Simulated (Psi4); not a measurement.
# CH2N2 (cyanamide), step by step

Wanted: a structure relaxation (B3LYP/6-311G**), then the harmonic vibrations, then the energy (SCS-MP2/aug-cc-pVDZ) of CH2N2 (cyanamide). 

The calculation is run with Psi4 1.11.

**What was measured.**

From NIST CCCBDB, for the gas: dipole moment 4.32 D.

How close the calculation comes is told below.

## (1) Starting point

The species is CH2N2 (5 atoms), meant as a singlet with charge 0. As SMILES, `N#CN`. The coordinates come from a PBE0-D4/def2-TZVP relaxation. The run starts from this shape.

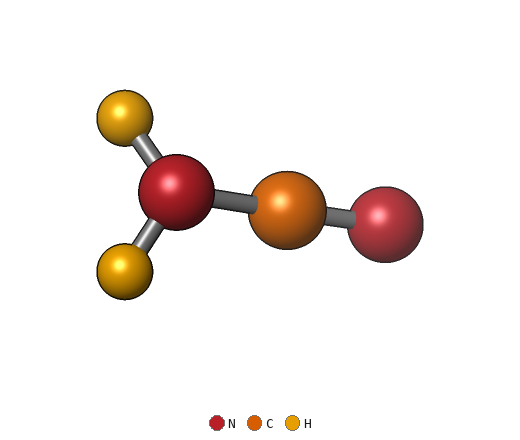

Viewed from a chosen angle; nitrogen red, carbon orange, hydrogen amber.

## (2) A geometry optimisation at B3LYP/6-311G(d,p) (density fitting) (run 1)

Input file calc.dat:

```
memory 1.6 GB

molecule {
  0 1
  N      0.447810    -1.270520     1.345510
  C      0.216740    -0.523780     0.496350
  N     -0.007960     0.313840    -0.518670
  H     -0.900000     0.205110    -0.976640
  H      0.243420     1.275350    -0.346570
}

set geom_maxiter 60

opt('b3lyp/6-311G**')
print_variables()
```

Launch:

```bash
$ psi4 -n 1 calc.dat calc.out
```

calc.out:

```text
Psi4 1.11 release

gradient() will perform analytic gradient computation.

   => Loading Basis Set <=

    Name: 6-311G**
    Role: ORBITAL
    Keyword: BASIS

         ---------------------------------------------------------
                                   SCF
                              RKS Reference
                        1 Threads,   1525 MiB Core
         ---------------------------------------------------------

  ==> Geometry <==

    Molecular point group: c1
    Full point group: C1

    Geometry (in Angstrom), charge = 0, multiplicity = 1:

       Center              X                  Y                   Z               Mass
    ------------   -----------------  -----------------  -----------------  -----------------
         N            0.255090632612    -0.837654748503     0.959973485816    14.003074004430
         C            0.024020632612    -0.090914748503     0.110813485816    12.000000000000
         N           -0.200679367388     0.746705251497    -0.904206514184    14.003074004430
         H           -1.092719367388     0.637975251497    -1.362176514184     1.007825032230
         H            0.050700632612     1.708215251497    -0.732106514184     1.007825032230

  Running in c1 symmetry.

  Rotational constants: A =     10.35994  B =      0.34231  C =      0.33387 [cm^-1]
  Rotational constants: A = 310583.19976  B =  10262.29555  C =  10009.26666 [MHz]
  Nuclear repulsion =   59.596520300164052

  Charge       = 0
  Multiplicity = 1
  Electrons    = 22
  Nalpha       = 11
  Nbeta        = 11

  ==> Algorithm <==

  SCF Algorithm Type is DF.
  DIIS enabled.
  MOM disabled.
  Fractional occupation disabled.
  Guess Type is SAD.
  Energy threshold   = 1.00e-08
  Density threshold  = 1.00e-08
  Integral threshold = 1.00e-12

  ==> Primary Basis <==

  Basis Set: 6-311G**
    Blend: 6-311G**
    Number of shells: 32
    Number of basis functions: 66
    Number of Cartesian functions: 69
    Spherical Harmonics?: true
    Max angular momentum: 2

  ==> DFT Potential <==

   => LibXC <=

    Version 7.1.2

   => Composite Functional: B3LYP <=

    B3LYP Hyb-GGA Exchange-Correlation Functional

    Deriv               =              1
    GGA                 =           TRUE
    Meta                =          FALSE

    Exchange Hybrid     =           TRUE
    MP2 Hybrid          =          FALSE

   => Exchange Functionals <=

    0.0800   Slater exchange
    0.7200         Becke 88

   => Exact (HF) Exchange <=

    0.2000               HF

   => Correlation Functionals <=

    0.1900   Vosko, Wilk & Nusair (VWN5_RPA)
    0.8100   Lee, Yang & Parr

   => LibXC Density Thresholds  <==

    XC_HYB_GGA_XC_B3LYP:  1.00E-15

   => Molecular Quadrature <=

    Radial Scheme          =       TREUTLER
    Pruning Scheme         =           NONE
    Nuclear Scheme         =       TREUTLER

    Blocking Scheme        =         OCTREE
    BS radius alpha        =              1
    Pruning alpha          =              1
    Radial Points          =             75
    Spherical Points       =            302
    Total Points           =         108610
    Total Blocks           =            862
    Max Points             =            256
    Max Functions          =             66
    Weights Tolerance      =       1.00E-15

   => Loading Basis Set <=

    Name: (6-311G** AUX)
    Role: JKFIT
    Keyword: DF_BASIS_SCF

  ==> Integral Setup <==

  DFHelper Memory: AOs need 0.011 GiB; user supplied 0.935 GiB.
  SCF_SUBTYPE=INCORE selected. In-core MEM_DF algorithm will be used.
  Using in-core AOs.

  ==> MemDFJK: Density-Fitted J/K Matrices <==

    J tasked:                   Yes
    K tasked:                   Yes
    wK tasked:                   No
    Memory [MiB]:               957
    Algorithm:                 Core
    Schwarz Cutoff:           1E-12
    Mask sparsity (%):       0.4591
    Fitting Condition:        1E-10

   => Auxiliary Basis Set <=

  Basis Set: (6-311G** AUX)
    Blend: CC-PVTZ-JKFIT
    Number of shells: 95
    Number of basis functions: 297
    Number of Cartesian functions: 358
    Spherical Harmonics?: true
    Max angular momentum: 4

  Cached 100.0% of DFT collocation blocks in 0.182 [GiB].

  Minimum eigenvalue in the overlap matrix is 2.2769487599E-03.
  Reciprocal condition number of the overlap matrix is 4.3411168724E-04.
    Using symmetric orthogonalization.

  ==> Pre-Iterations <==

  SCF Guess: Superposition of Atomic Densities via on-the-fly atomic UHF (no occupation information).

   -------------------------
    Irrep   Nso     Nmo
   -------------------------
     A         66      66
   -------------------------
    Total      66      66
   -------------------------

  ==> Iterations <==

                           Total Energy        Delta E     RMS |[F,P]|

[... 2 lines left out ...]
   @DF-RKS iter   2:  -148.31982606104410    2.47525e-01   1.58832e-02 DIIS/ADIIS
[... 2 lines left out ...]
   @DF-RKS iter   5:  -148.82909750555041   -2.05297e-03   3.62856e-04 DIIS/ADIIS
[... 2 lines left out ...]
   @DF-RKS iter   8:  -148.82935040432181   -6.64268e-08   6.17486e-07 DIIS
[... 2 lines left out ...]
   @DF-RKS iter  11:  -148.82935040523802   -1.56319e-12   7.79530e-09 DIIS
[... 32 lines left out ...]
  @DF-RKS Final Energy:  -148.82935040523802
[... 5 lines left out ...]
    Two-Electron Energy =                 126.3096054507246464
[... 2 lines left out ...]
    VV10 Nonlocal Energy =                  0.0000000000000000
[... 16 lines left out ...]
 Dipole Y            :         -0.8852704            2.1997462            1.3144757
[... 122 lines left out ...]
	                                 ==> Convergence Check <==
[... 8 lines left out ...]
	  Convergence Criteria     1.00e-06 *    3.00e-04 *             o    1.20e-03 *             o~
[... 122 lines left out ...]
   @DF-RKS iter   0:  -148.82296576277119   -1.48823e+02   2.83736e-04
[... 2 lines left out ...]
   @DF-RKS iter   3:  -148.82941789119113   -7.60021e-05   2.57911e-05 DIIS
[... 2 lines left out ...]
   @DF-RKS iter   6:  -148.82941911687070   -6.22973e-09   2.37355e-07 DIIS
[... 2 lines left out ...]
  Energy and wave function converged.
[... 16 lines left out ...]
    Nuclear Repulsion Energy =             59.3864894238686318
[... 2 lines left out ...]
    DFT Exchange-Correlation Energy =     -16.1569254649416187
[... 2 lines left out ...]
    Total Energy =                       -148.8294191169862017
[... 16 lines left out ...]
 Dipole Z            :          0.9219577           -1.9797242           -1.0577665
[... 92 lines left out ...]
	Measures of convergence in internal coordinates in au.
[... 76 lines left out ...]
    Weights Tolerance      =       1.00E-15
[... 22 lines left out ...]
   @DF-RKS iter   1:  -148.82942198200524   -2.15537e-04   1.35816e-05 DIIS
[... 2 lines left out ...]
   @DF-RKS iter   4:  -148.82942228641002   -3.13349e-08   1.52389e-06 DIIS
[... 2 lines left out ...]
   @DF-RKS iter   7:  -148.82942229076062   -1.15676e-11   1.39810e-08 DIIS
[... 8 lines left out ...]
    Final Occupation by Irrep:
[... 10 lines left out ...]
    One-Electron Energy =                -318.1711495176830908
[... 2 lines left out ...]
    Empirical Dispersion Energy =           0.0000000000000000
[... 16 lines left out ...]
 Dipole X            :          0.3306458           -0.9799673           -0.6493215
[... 44 lines left out ...]
    Weights Tolerance      =       1.00E-15
[... 54 lines left out ...]
	   Step    Total Energy     Delta E     Max Force     RMS Force      Max Disp      RMS Disp
[... 91 lines left out ...]
                           Total Energy        Delta E     RMS |[F,P]|
[... 3 lines left out ...]
   @DF-RKS iter   2:  -148.82942113505786    1.46245e-06   3.15162e-05 DIIS
[... 2 lines left out ...]
   @DF-RKS iter   5:  -148.82942299254071   -2.72229e-09   1.81402e-07 DIIS
[... 2 lines left out ...]
  Energy and wave function converged.
[... 35 lines left out ...]
    Nuclear Repulsion Energy =             59.3851578576333878
[... 2 lines left out ...]
    DFT Exchange-Correlation Energy =     -16.1568582180902958
[... 2 lines left out ...]
    Total Energy =                       -148.8294229926003709
[... 16 lines left out ...]
 Dipole Z            :          0.9212017           -1.9716909           -1.0504892
[... 10 lines left out ...]
  ==> Geometry <==

    Molecular point group: c1
    Full point group: C1

    Geometry (in Angstrom), charge = 0, multiplicity = 1:

       Center              X                  Y                   Z               Mass
    ------------   -----------------  -----------------  -----------------  -----------------
         N            0.255966853931    -0.840632882657     0.963418217234    14.003074004430
         C            0.024238724380    -0.091858355182     0.112039110075    12.000000000000
         N           -0.201411841539     0.749768774351    -0.908071731428    14.003074004430
         H           -1.095698359778     0.642359349180    -1.366924193830     1.007825032230
         H            0.049085570194     1.713880096358    -0.736109755259     1.007825032230

  Nuclear repulsion =   59.385157857633388

   => Molecular Quadrature <=

    Radial Scheme          =       TREUTLER
    Pruning Scheme         =           NONE
    Nuclear Scheme         =       TREUTLER

    Blocking Scheme        =         OCTREE
    BS radius alpha        =              1
    Pruning alpha          =              1
    Radial Points          =             75
    Spherical Points       =            302
    Total Points           =         108618
    Total Blocks           =            863
    Max Points             =            256
    Max Functions          =             66
    Weights Tolerance      =       1.00E-15

  -Total Gradient:
     Atom            X                  Y                   Z
    ------   -----------------  -----------------  -----------------
       1        0.000028055016    -0.000140082397     0.000187790722
       2       -0.000022557643     0.000189833335    -0.000282994839
       3       -0.000057216262     0.000009751350     0.000088250297
       4        0.000043596062    -0.000011945548     0.000012845366
       5        0.000007335955    -0.000045956985    -0.000007182911

	total time  =          1 seconds =       0.02 minutes

    			-----------------------------------------

    			 OPTKING 3.0: for geometry optimizations

    			        with contributions from

    			-----------------------------------------

	                            ===> Fragment 1 <==

	 Z (Atomic Numbers)          Masses                          Geom
	       7.000000            14.003074          0.48370725 -1.58856592  1.82059657
	       6.000000            12.000000          0.04580455 -0.17358713  0.21172323
	       7.000000            14.003074         -0.38061322  1.41685764 -1.71600687
	       1.000000             1.007825         -2.07056982  1.21388324 -2.58311236
	       1.000000             1.007825          0.09275828  3.23876399 -1.39104584

	 - Coordinate -           - BOHR/RAD -       - ANG/DEG -
	 R(1,2)           =         2.186869           1.157241
	 R(2,3)           =         2.535250           1.341596
	 R(3,4)           =         1.910242           1.010856
[... 5 lines of this table left out ...]
	 B(4,3,5)         =         1.979906         113.440232

	        --- Internal Coordinate Step in ANG or DEG, aJ/ANG or AJ/DEG ---
	-------------------------------------------------------------------------------
	           Coordinate      Previous         Force          Change          New
	           ----------      --------        ------          ------        ------
	               R(1,2)       1.15724       -0.00194       -0.00010       1.15715
	               R(2,3)       1.34160        0.00084        0.00018       1.34177
	               R(3,4)       1.01086        0.00036        0.00007       1.01093
[... 5 lines of this table left out ...]
	             B(4,3,5)     113.44023       -0.00000       -0.03346     113.40677
	-------------------------------------------------------------------------------

	                                 ==> Convergence Check <==

	Measures of convergence in internal coordinates in au.

	Criteria marked as inactive (o), active & met (*), and active & unmet ( ).

	----------------------------------------------------------------------------------------------
	   Step    Total Energy     Delta E     Max Force     RMS Force      Max Disp      RMS Disp
	----------------------------------------------------------------------------------------------
	  Convergence Criteria     1.00e-06 *    3.00e-04 *             o    1.20e-03 *             o
	----------------------------------------------------------------------------------------------
	     4    -148.82942299   -7.02e-07 *    2.35e-04 *    9.22e-05 o    5.84e-04 *    3.57e-04 o  ~
	----------------------------------------------------------------------------------------------

Next Geometry in Ang
	Fragment 1 (Ang)

	    N   0.2558762105  -0.8405362185   0.9634160514
	    C   0.0242359041  -0.0918629366   0.1120547031
	    N  -0.2010302180   0.7496129126  -0.9084992811
	    H  -1.0957736649   0.6424552488  -1.3666788561
	    H   0.0488727154   1.7138479757  -0.7359409707

    Final optimized geometry and variables:
    Molecular point group: c1
    Full point group: C1

    Geometry (in Angstrom), charge = 0, multiplicity = 1:

    N            0.255966853931    -0.840632882657     0.963418217234
    C            0.024238724380    -0.091858355182     0.112039110075
    N           -0.201411841539     0.749768774351    -0.908071731428
    H           -1.095698359778     0.642359349180    -1.366924193830
    H            0.049085570194     1.713880096358    -0.736109755259

  Variable Map:
  ----------------------------------------------------------------------------
  "CURRENT ENERGY"              =>    -148.829422992600
  "CURRENT REFERENCE ENERGY"    =>    -148.829422992600
  "DD SOLVATION ENERGY"         =>       0.000000000000
  "DFT FUNCTIONAL TOTAL ENERGY" =>    -148.829422992600
  "DFT TOTAL ENERGY"            =>    -148.829422992600
  "DFT VV10 ENERGY"             =>       0.000000000000
  "DFT XC ENERGY"               =>     -16.156858218090
  "GRID ELECTRONS ALPHA"        =>      10.999999646457
  "GRID ELECTRONS BETA"         =>      10.999999646457
  "GRID ELECTRONS TOTAL"        =>      21.999999292914
  "NUCLEAR REPULSION ENERGY"    =>      59.385157857633
  "ONE-ELECTRON ENERGY"         =>    -318.159136479018
  "OPTIMIZATION ITERATIONS"     =>       4.000000000000
  "PCM POLARIZATION ENERGY"     =>       0.000000000000
  "PE ENERGY"                   =>       0.000000000000
  "SCF ITERATION ENERGY"        =>    -148.829422992600
  "SCF ITERATIONS"              =>       7.000000000000
  "SCF TOTAL ENERGY"            =>    -148.829422992600
  "TWO-ELECTRON ENERGY"         =>     126.101413846875
  "XC GRID RADIAL POINTS"       =>      75.000000000000
  "XC GRID SPHERICAL POINTS"    =>     302.000000000000
  "XC GRID TOTAL POINTS"        =>  108618.000000000000

  Array Variable Map:
  ----------------------------------------------------------------------------
  "CURRENT DIPOLE"              =>      -0.650372780367 ... -1.050489217203 1 by 3
  "CURRENT GRADIENT"            =>       0.000028055016 ... -0.000007182911 5 by 3
  "DFT TOTAL GRADIENT"          =>       0.000028055016 ... -0.000007182911 5 by 3
  "SCF DIPOLE"                  =>      -0.650372780367 ... -1.050489217203 1 by 3
  "SCF TOTAL ENERGIES"          =>    -148.828927948094 ... -148.829422992600 1 by 8
  "SCF TOTAL GRADIENT"          =>       0.000028055016 ... -0.000007182911 5 by 3

    Psi4 run time: 0:00:08.73

[set-up sections that repeat, and orbital energies of the middle runs, are left out above]
```

On the terminal:

```text
Optimizer: Optimization complete!
```

Run time: 9.6 s. Hardware: 1 thread of Intel Xeon 6975P-C (Granite Rapids), shared host; peak memory 0.43 GiB.

Step by step:

| step | energy from the first frame kept (eV) | largest force (eV/Å) |
| --- | --- | --- |
| 0 | 0.0000 | 0.3676 |
| 1 | -0.0019 | 0.0373 |
| 2 | -0.0020 | 0.0235 |
| 3 | -0.0020 | 0.0176 |

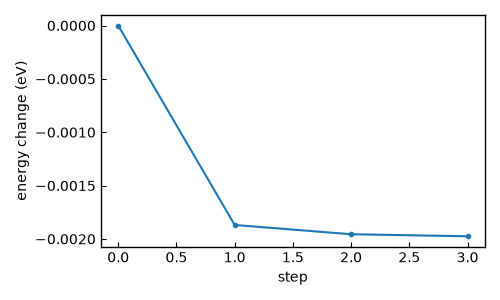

Energy along the run.

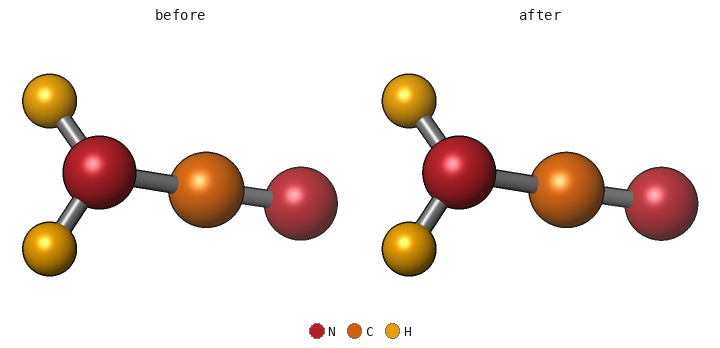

Before and after, at one scale.

After the run. Bond lengths: N1–C2 1.157 Å, C2–N3 1.342 Å, N3–H4 1.011 Å, N3–H5 1.011 Å. Angles: N1–C2–N3 177.4°, C2–N3–H4 115.3°, C2–N3–H5 115.3°, H4–N3–H5 113.4°.

(Part 1 of 2 ends here.)
